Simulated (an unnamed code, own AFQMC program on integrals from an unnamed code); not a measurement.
**CHGe (doublet): quantum Monte Carlo beside coupled cluster at scale of all distances = 0.892, cc-pVDZ**

Aim: compute CHGe (doublet) with auxiliary-field quantum Monte Carlo on the same integrals as coupled cluster, and set the energies side by side.

The runs use the unnamed code, Gaussian basis, and an in-house AFQMC program on its integrals; all values are calculated; cc-pVDZ, frozen cores.

Plan: PBE (unrestricted); r2SCAN (unrestricted); PBE0 (unrestricted); B3LYP (unrestricted); wB97M-V (unrestricted); B2PLYP (unrestricted); CCSD(T) on UHF; CCSDT(Q) on UHF; Phaseless AFQMC, single-determinant trial on UHF; Phaseless AFQMC, CISD trial on UHF; Phaseless AFQMC, single-determinant trial on UHF.

12 further runs of the same task are left out: 12 that didn't finish.

## (1) The system

The geometry derives from a PBE0/def2-TZVP stationary point (not a proven minimum). All distances are scaled together. No spin-orbit coupling is included. The filled d shell of Ge may be among the frozen orbitals whatever the setting's name suggests; the logs give the count.

3 atoms, charge 0, spin multiplicity 2.

Atoms are counted from 1 here; the program's logs count them from 0.

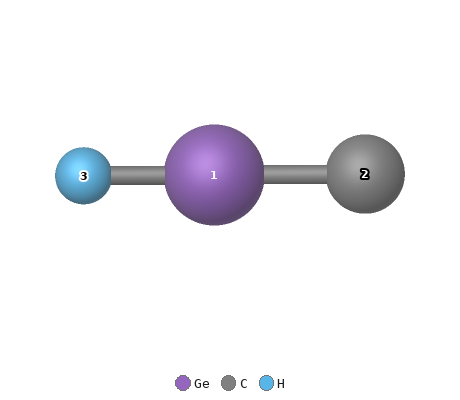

The structure; germanium purple, carbon grey, hydrogen blue; atoms are numbered from 1 in the order of the file.

As a file:

```
Ge    0.0000    0.0000    0.0716
C     0.0000    0.0000   -1.5180
H     0.0000    0.0000    1.4464
```

## (2) PBE (unrestricted)

in.yaml reads:

```yaml
crystal:
  periodic: [false, false, false]
  atoms:
    - {symbol: Ge, position_ang: [0.000000, 0.000000, 0.071596]}
    - {symbol: C, position_ang: [0.000000, 0.000000, -1.518042]}
    - {symbol: H, position_ang: [0.000000, 0.000000, 1.446446]}
basis:
  gaussian: {orbitals: cc-pVDZ}
magnetization: {spin_polarized: true, initial_magnetization: 1}
hamiltonian: {xc: {name: PBE}}
output: {orbitals: {seedname: orbitals}}
```

Command:

```sh
> dft run in.yaml --threads 1 --pin off --events-out ev --progress --plain --max-ram 1382MiB
```

Standard output:

```text
Functional definition: PBE
  name "PBE"
  cite "Perdew, Burke & Ernzerhof, Phys. Rev. Lett. 77, 3865 (1996) doi:10.1103/PhysRevLett.77.3865"
  parent pbe
  parameter kappa = 0.804
  parameter beta = 0.06672455060314922
  exchange = pbe_x(kappa = kappa, mu = beta*pi^2/3)
  correlation = pbe_c(beta = beta)
504 factors; integrals over basis functions are off by at most 1.2e-3 eV
mean field evaluation 1: about -57542.3334 eV, gradient 4.2e1 eV
mean field evaluation 2: about -57469.1071 eV, gradient 8.3e1 eV
mean field evaluation 4: about -57553.0594 eV, gradient 5.2e0 eV
mean field evaluation 8: about -57553.2988 eV, gradient 1.3e-1 eV
mean field evaluation 16: about -57553.2990 eV, gradient 2.7e-5 eV
mean field evaluation 32: about -57553.3044 eV, gradient 7.2e-4 eV
mean field evaluation 64: about -57553.2030 eV, gradient 9.7e-1 eV
mean field -57553.30435694 eV, -2115.0449240867 hartree, gradient 9.9e-6 eV, S^2 0.756335; 9 other end points of the search recorded, 0 dependent functions left out
reference -57553.30438120 eV, -2115.0449249782 hartree; 20, 19 occupied and 26, 27 virtual orbitals, 504 factors
Total energy: -57553.30438120 eV, -2115.0449249782 hartree
```

Run time: 2.6 s. Hardware: 1 thread of Intel Xeon 6975P-C (Granite Rapids), shared host.

From the report: ⟨S²⟩ of the determinant 0.756 (pure doublet: 0.75).

## (3) r2SCAN (unrestricted)

Edit in.yaml of step 2 so:

```diff
@@ -9,3 +9,2 @@
 magnetization: {spin_polarized: true, initial_magnetization: 1}
-hamiltonian: {xc: {name: PBE}}
-output: {orbitals: {seedname: orbitals}}
+hamiltonian: {xc: {name: r2SCAN}}
```

The command is unchanged.

Standard output:

```text
Functional definition: r2SCAN
  name "r2SCAN"
  cite "Furness, Kaplan, Ning, Perdew & Sun, J. Phys. Chem. Lett. 11, 8208 (2020) doi:10.1021/acs.jpclett.0c02405"
  cite "Furness, Kaplan, Ning, Perdew & Sun, J. Phys. Chem. Lett. 11, 9248 (2020) doi:10.1021/acs.jpclett.0c03077"
  parent r2scan
  parameter k0 = 0.174
  parameter k1 = 0.065
  parameter a1 = 4.9479
  exchange = r2scan_x(k0 = k0, k1 = k1, a1 = a1)
  correlation = r2scan_c
504 factors; integrals over basis functions are off by at most 1.2e-3 eV
mean field evaluation 1: about -57553.7986 eV, gradient 3.7e1 eV
mean field evaluation 2: about -57491.9190 eV, gradient 7.9e1 eV
mean field evaluation 4: about -57562.1957 eV, gradient 3.4e0 eV
mean field evaluation 8: about -57562.2985 eV, gradient 1.1e-1 eV
mean field evaluation 16: about -57562.2990 eV, gradient 1.9e-4 eV
mean field evaluation 32: about -57562.3068 eV, gradient 3.3e-2 eV
mean field evaluation 64: about -57562.2740 eV, gradient 1.5e-6 eV
mean field -57562.30690879 eV, -2115.3757617651 hartree, gradient 2.2e-6 eV, S^2 0.766607; 7 other end points of the search recorded, 0 dependent functions left out
reference -57562.30691720 eV, -2115.3757620740 hartree; 20, 19 occupied and 26, 27 virtual orbitals, 504 factors
Total energy: -57562.30691720 eV, -2115.3757620740 hartree
```

It took 8 s on 1 thread of Intel Xeon 6975P-C (Granite Rapids), shared host.

From the report: ⟨S²⟩ of the determinant 0.767 (pure doublet: 0.75).

## (4) PBE0 (unrestricted)

Edit in.yaml of step 3 so:

```diff
@@ -9,2 +9,3 @@
 magnetization: {spin_polarized: true, initial_magnetization: 1}
-hamiltonian: {xc: {name: r2SCAN}}
+hamiltonian: {xc: {name: PBE0}}
+output: {orbitals: {seedname: orbitals}}
```

The command is unchanged.

Standard output:

```text
Functional definition: PBE0
  name "PBE0"
  cite "Adamo & Barone, J. Chem. Phys. 110, 6158 (1999) doi:10.1063/1.478522"
  cite "Perdew, Burke & Ernzerhof, Phys. Rev. Lett. 77, 3865 (1996) doi:10.1103/PhysRevLett.77.3865"
  parent pbe
  parameter a = 0.25
  parameter kappa = 0.804
  parameter beta = 0.06672455060314922
  exchange = (1 - a)*pbe_x(kappa = kappa, mu = beta*pi^2/3) + a*exact_x
  correlation = pbe_c(beta = beta)
504 factors; integrals over basis functions are off by at most 1.2e-3 eV
mean field evaluation 1: about -57547.8761 eV, gradient 3.3e1 eV
mean field evaluation 2: about -57502.8203 eV, gradient 7.2e1 eV
mean field evaluation 4: about -57554.6262 eV, gradient 1.4e0 eV
mean field evaluation 8: about -57554.6641 eV, gradient 5.4e-2 eV
mean field evaluation 16: about -57554.6643 eV, gradient 2.7e-4 eV
mean field evaluation 32: about -57554.6643 eV, gradient 2.5e-6 eV
mean field -57554.66434875 eV, -2115.0949028639 hartree, gradient 8.1e-6 eV, S^2 0.752730; 2 other end points of the search recorded, 0 dependent functions left out
reference -57554.66436723 eV, -2115.0949035431 hartree; 20, 19 occupied and 26, 27 virtual orbitals, 504 factors
Total energy: -57554.66436723 eV, -2115.0949035431 hartree
```

It took 2.3 s on 1 thread of Intel Xeon 6975P-C (Granite Rapids), shared host.

From the report: ⟨S²⟩ of the determinant 0.753 (pure doublet: 0.75).

## (5) B3LYP (unrestricted)

Edit in.yaml of step 4 so:

```diff
@@ -9,3 +9,2 @@
 magnetization: {spin_polarized: true, initial_magnetization: 1}
-hamiltonian: {xc: {name: PBE0}}
-output: {orbitals: {seedname: orbitals}}
+hamiltonian: {xc: {name: B3LYP}}
```

Same command.

Standard output:

```text
Functional definition: B3LYP
  name "B3LYP"
  cite "Stephens, Devlin, Chabalowski & Frisch, J. Phys. Chem. 98, 11623 (1994) doi:10.1021/j100096a001"
  cite "Becke, Phys. Rev. A 38, 3098 (1988) doi:10.1103/PhysRevA.38.3098"
  cite "Lee, Yang & Parr, Phys. Rev. B 37, 785 (1988) doi:10.1103/PhysRevB.37.785"
  cite "Vosko, Wilk & Nusair, Can. J. Phys. 58, 1200 (1980) doi:10.1139/p80-159"
  parameter a0 = 0.2
  parameter ax = 0.72
  parameter ac = 0.81
  exchange = (1 - a0 - ax)*slater_x + ax*b88_x + a0*exact_x
  correlation = (1 - ac)*vwn_rpa_c + ac*lyp_c
504 factors; integrals over basis functions are off by at most 1.2e-3 eV
mean field evaluation 1: about -57556.3102 eV, gradient 3.6e1 eV
mean field evaluation 2: about -57502.2357 eV, gradient 7.6e1 eV
mean field evaluation 4: about -57564.4221 eV, gradient 1.9e0 eV
mean field evaluation 8: about -57564.4704 eV, gradient 1.8e-1 eV
mean field evaluation 16: about -57564.4709 eV, gradient 1.0e-4 eV
mean field evaluation 32: about -57564.4709 eV, gradient 6.5e-4 eV
mean field -57564.47085637 eV, -2115.4552853718 hartree, gradient 1.6e-6 eV, S^2 0.752213; 3 other end points of the search recorded, 0 dependent functions left out
reference -57564.47102693 eV, -2115.4552916398 hartree; 20, 19 occupied and 26, 27 virtual orbitals, 504 factors
Total energy: -57564.47102693 eV, -2115.4552916398 hartree
```

Wall time 2.2 s (1 thread of Intel Xeon 6975P-C (Granite Rapids), shared host).

From the report: ⟨S²⟩ of the determinant 0.752 (pure doublet: 0.75).

## (6) wB97M-V (unrestricted)

Edit in.yaml of step 5 so:

```diff
@@ -9,2 +9,3 @@
 magnetization: {spin_polarized: true, initial_magnetization: 1}
-hamiltonian: {xc: {name: B3LYP}}
+hamiltonian: {xc: {name: wB97M-V}}
+output: {orbitals: {seedname: orbitals}}
```

The command is unchanged.

Standard output:

```text
Functional definition: wB97M-V
  name "wB97M-V"
  cite "Mardirossian & Head-Gordon, J. Chem. Phys. 144, 214110 (2016) doi:10.1063/1.4952647"
  cite "Becke, J. Chem. Phys. 107, 8554 (1997) doi:10.1063/1.475007"
  cite "Vydrov & Van Voorhis, J. Chem. Phys. 133, 244103 (2010) doi:10.1063/1.3521275"
  # Of w^i u^j: cxij and so on, Table III.
  parameter omega = 0.3/bohr
  parameter cx = 0.15
  parameter cx01 = 1.007
  parameter cx10 = 0.259
  parameter css00 = 0.443
  parameter css04 = -1.437
  parameter css10 = -4.535
  parameter css20 = -3.390
  parameter css43 = 4.278
  parameter cos00 = 1.000
  parameter cos10 = 1.358
  parameter cos20 = 2.924
  parameter cos21 = -8.812
  parameter cos60 = -1.390
  parameter cos61 = 9.142
  parameter b = 6.0
  parameter c = 0.01
  gx(w, u) = 1 - cx + cx01*u + cx10*w
  gss(w, u) = css00 + css04*u^4 + css10*w + css20*w^2 + css43*w^4*u^3
  gos(w, u) = cos00 + cos10*w + (cos20 + cos21*u)*w^2 + (cos60 + cos61*u)*w^6
  exchange = spin_sum(e_x_unif_sr(omega)*gx(b97_w, b97_u_x)) + cx*exact_x_sr(omega) + exact_x_lr(omega)
  correlation = spin_sum(e_c_pw_mod_same_spin*gss(b97_w, b97_u_same))
      + integral(e_c_pw_mod_opposite_spin*gos(b97_w_opposite, b97_u_opposite)) + vv10(b, c)
504 factors; integrals over basis functions are off by at most 1.2e-3 eV
141 factors; integrals over basis functions are off by at most 4.1e-6 eV
mean field evaluation 1: about -57555.4019 eV, gradient 2.6e1 eV
mean field evaluation 2: about -57551.1510 eV, gradient 3.6e1 eV
mean field evaluation 4: about -57559.5548 eV, gradient 6.3e-1 eV
mean field evaluation 8: about -57559.5776 eV, gradient 2.6e-2 eV
mean field evaluation 16: about -57559.5776 eV, gradient 2.7e-4 eV
mean field evaluation 32: about -57559.5776 eV, gradient 9.4e-5 eV
mean field -57559.57763333 eV, -2115.2754627417 hartree, gradient 6.8e-6 eV, S^2 0.753400; 1 other end points of the search recorded, 0 dependent functions left out
reference -57559.57766261 eV, -2115.2754638179 hartree; 20, 19 occupied and 26, 27 virtual orbitals, 504 factors
Total energy: -57559.57766261 eV, -2115.2754638179 hartree
```

Wall time 4.9 s (1 thread of Intel Xeon 6975P-C (Granite Rapids), shared host).

From the report: ⟨S²⟩ of the determinant 0.753 (pure doublet: 0.75).

## (7) B2PLYP (unrestricted)

Edit in.yaml of step 6 so:

```diff
@@ -9,3 +9,3 @@
 magnetization: {spin_polarized: true, initial_magnetization: 1}
-hamiltonian: {xc: {name: wB97M-V}}
-output: {orbitals: {seedname: orbitals}}
+hamiltonian: {xc: {name: B2PLYP}}
+correlation: {electrons: outside_noble_gas}
```

The command is unchanged.

Standard output:

```text
Functional definition: B2PLYP
  name "B2PLYP"
  cite "Grimme, J. Chem. Phys. 124, 034108 (2006) doi:10.1063/1.2148954"
  cite "Becke, Phys. Rev. A 38, 3098 (1988) doi:10.1103/PhysRevA.38.3098"
  cite "Lee, Yang & Parr, Phys. Rev. B 37, 785 (1988) doi:10.1103/PhysRevB.37.785"
  parameter a = 0.53
  parameter c = 0.27
  exchange = (1 - a)*b88_x + a*exact_x
  correlation = (1 - c)*lyp_c + c*(mp2_os + mp2_ss)
504 factors; integrals over basis functions are off by at most 1.2e-3 eV
mean field evaluation 1: about -57544.4623 eV, gradient 2.6e1 eV
mean field evaluation 2: about -57544.4619 eV, gradient 2.6e1 eV
mean field evaluation 4: about -57548.7343 eV, gradient 2.2e0 eV
mean field evaluation 8: about -57548.8002 eV, gradient 6.6e-2 eV
mean field evaluation 16: about -57548.8003 eV, gradient 7.5e-4 eV
mean field evaluation 32: about -57548.7343 eV, gradient 4.6e-1 eV
mean field -57548.80027006 eV, -2114.8794019469 hartree, gradient 5.2e-6 eV, S^2 0.754416; 4 other end points of the search recorded, 0 dependent functions left out
15 core orbitals not correlated: weight in the atoms' cores, before any rotation towards them, 0.993 or more for the frozen orbitals, at most 0.005 for the correlated occupied ones
reference -57548.80037857 eV, -2114.8794059347 hartree; 5, 4 occupied and 26, 27 virtual orbitals, 504 factors
second order -6.91417355 eV of doubles, -0.00000000 eV of singles
Total energy: -57550.66720543 eV, -2114.9480105564 hartree
```

Run time: 2.3 s. Hardware: 1 thread of Intel Xeon 6975P-C (Granite Rapids), shared host.

From the report: ⟨S²⟩ of the determinant 0.754 (pure doublet: 0.75).

## (8) CCSD(T) on UHF

Edit in.yaml of step 7 so:

```diff
@@ -9,3 +9,2 @@
 magnetization: {spin_polarized: true, initial_magnetization: 1}
-hamiltonian: {xc: {name: B2PLYP}}
-correlation: {electrons: outside_noble_gas}
+correlation: {method: ccsd_t, electrons: outside_noble_gas, hamiltonian_folder: ham}
```

The command is unchanged.

Standard output:

```text
Functional definition: HF
  name "HF"
  cite "Fock, Z. Phys. 61, 126 (1930) doi:10.1007/BF01340294"
  parent pbe
  exchange = exact_x
  correlation = 0
504 factors; integrals over basis functions are off by at most 1.2e-3 eV
mean field evaluation 1: about -57509.7022 eV, gradient 1.7e1 eV
mean field evaluation 2: about -57509.7055 eV, gradient 1.7e1 eV
mean field evaluation 4: about -57511.6502 eV, gradient 1.8e0 eV
mean field evaluation 8: about -57511.7286 eV, gradient 1.4e-1 eV
mean field evaluation 16: about -57511.7544 eV, gradient 2.2e-2 eV
mean field evaluation 32: about -57511.7581 eV, gradient 5.7e-2 eV
mean field evaluation 64: about -57511.7241 eV, gradient 1.1e-5 eV
mean field evaluation 96: about -57511.7388 eV, gradient 2.7e-1 eV
mean field evaluation 128: about -57512.4078 eV, gradient 2.4e-6 eV
mean field evaluation 160: about -57512.3935 eV, gradient 8.2e-1 eV
mean field evaluation 192: about -57511.7586 eV, gradient 1.9e-2 eV
mean field evaluation 224: about -57510.4709 eV, gradient 4.2e0 eV
mean field evaluation 256: about -57511.6367 eV, gradient 1.1e0 eV
mean field evaluation 288: about -57511.7572 eV, gradient 7.9e-2 eV
mean field evaluation 320: about -57511.4414 eV, gradient 1.9e0 eV
mean field evaluation 352: about -57511.7545 eV, gradient 4.1e-3 eV
mean field evaluation 384: about -57508.9714 eV, gradient 2.0e-1 eV
mean field evaluation 416: about -57510.4312 eV, gradient 1.4e1 eV
mean field evaluation 448: about -57511.3006 eV, gradient 5.3e-1 eV
mean field evaluation 480: about -57511.4030 eV, gradient 4.7e-1 eV
mean field evaluation 512: about -57511.3260 eV, gradient 1.2e0 eV
mean field evaluation 544: about -57508.9731 eV, gradient 1.2e-3 eV
mean field evaluation 576: about -57508.8060 eV, gradient 2.6e-2 eV
mean field evaluation 608: about -57508.3587 eV, gradient 4.9e-2 eV
mean field evaluation 640: about -57508.3652 eV, gradient 7.3e-2 eV
mean field evaluation 672: about -57507.3958 eV, gradient 8.2e-4 eV
mean field evaluation 704: about -57507.4884 eV, gradient 5.2e-4 eV
mean field evaluation 736: about -57507.9788 eV, gradient 2.2e-2 eV
mean field evaluation 768: about -57507.1832 eV, gradient 6.9e-2 eV
mean field evaluation 800: about -57511.7545 eV, gradient 1.0e-2 eV
mean field evaluation 832: about -57508.6984 eV, gradient 7.4e-1 eV
mean field evaluation 864: about -57508.6927 eV, gradient 5.8e-1 eV
mean field evaluation 896: about -57508.9734 eV, gradient 4.4e0 eV
mean field evaluation 928: about -57511.7392 eV, gradient 5.1e-1 eV
mean field evaluation 960: about -57508.8061 eV, gradient 4.2e-3 eV
mean field evaluation 992: about -57508.3653 eV, gradient 1.5e-3 eV
mean field evaluation 1024: about -57508.3571 eV, gradient 2.2e-1 eV
mean field evaluation 1056: about -57508.7516 eV, gradient 5.0e-1 eV
mean field evaluation 1088: about -57508.9701 eV, gradient 3.6e-1 eV
mean field evaluation 1120: about -57511.3810 eV, gradient 3.7e0 eV
mean field -57512.40777276 eV, -2113.5420023387 hartree, gradient 2.5e-6 eV, S^2 1.701287; 15 other end points of the search recorded, 0 dependent functions left out
determinant -57512.40777276 eV, -2113.5420023387 hartree, with singles and doubles -57517.66632621 eV, -2113.7352506137 hartree
determinant -57511.75866162 eV, -2113.5181479443 hartree, with singles and doubles -57517.57580869 eV, -2113.7319241563 hartree
determinant -57511.75448495 eV, -2113.5179944547 hartree, with singles and doubles -57517.56204211 eV, -2113.7314182437 hartree
determinant -57511.75091036 eV, -2113.5178630910 hartree, with singles and doubles -57517.60435735 eV, -2113.7329733003 hartree
determinant -57511.74824533 eV, -2113.5177651529 hartree, with singles and doubles -57517.56028252 eV, -2113.7313535798 hartree
determinant -57511.72414011 eV, -2113.5168793022 hartree, with singles and doubles -57517.56751453 eV, -2113.7316193513 hartree
determinant -57508.97306084 eV, -2113.4157790040 hartree, with singles and doubles -57513.81876561 eV, -2113.5938553695 hartree
determinant -57512.40777276 eV, -2113.5420023387 hartree, with singles and doubles -57517.69108752 eV, -2113.7361605751 hartree
determinant -57511.75866162 eV, -2113.5181479443 hartree, with singles and doubles -57517.56592932 eV, -2113.7315610960 hartree
determinant -57511.75448495 eV, -2113.5179944547 hartree, with singles and doubles -57517.56527955 eV, -2113.7315372173 hartree
determinant -57511.75091036 eV, -2113.5178630910 hartree, with singles and doubles -57517.69274794 eV, -2113.7362215944 hartree
determinant -57511.74824533 eV, -2113.5177651529 hartree, with singles and doubles -57517.58380452 eV, -2113.7322179976 hartree
determinant -57511.72414011 eV, -2113.5168793022 hartree, with singles and doubles -57517.56756567 eV, -2113.7316212310 hartree
15 core orbitals not correlated: weight in the atoms' cores, before any rotation towards them, 0.994 or more for the frozen orbitals, at most 0.004 for the correlated occupied ones
reference -57512.40777276 eV, -2113.5420023387 hartree; 5, 4 occupied and 26, 27 virtual orbitals, 504 factors
second order -3.93886607 eV of doubles, -0.00000000 eV of singles
cycle   1  -5.28331497 eV  change   -2.0e-7 eV  update   1.6e-6
perturbative correction -0.27911108 eV, -0.0102571429 hartree
Total energy: -57517.97019880 eV, -2113.7464177255 hartree
```

Wall time 12 s (1 thread of Intel Xeon 6975P-C (Granite Rapids), shared host).

From the report: ⟨S²⟩ of the determinant 1.701 (pure doublet: 0.75); correlation -5.5624 eV; T1 0.097; largest double amplitude 0.13. The determinant is far from a pure spin state, so its energy mixes those of several spin states (harmless only where they are near-degenerate, as at dissociation).

This run also writes the integrals to the folder ham.

(Part 1 of 2 ends here.)
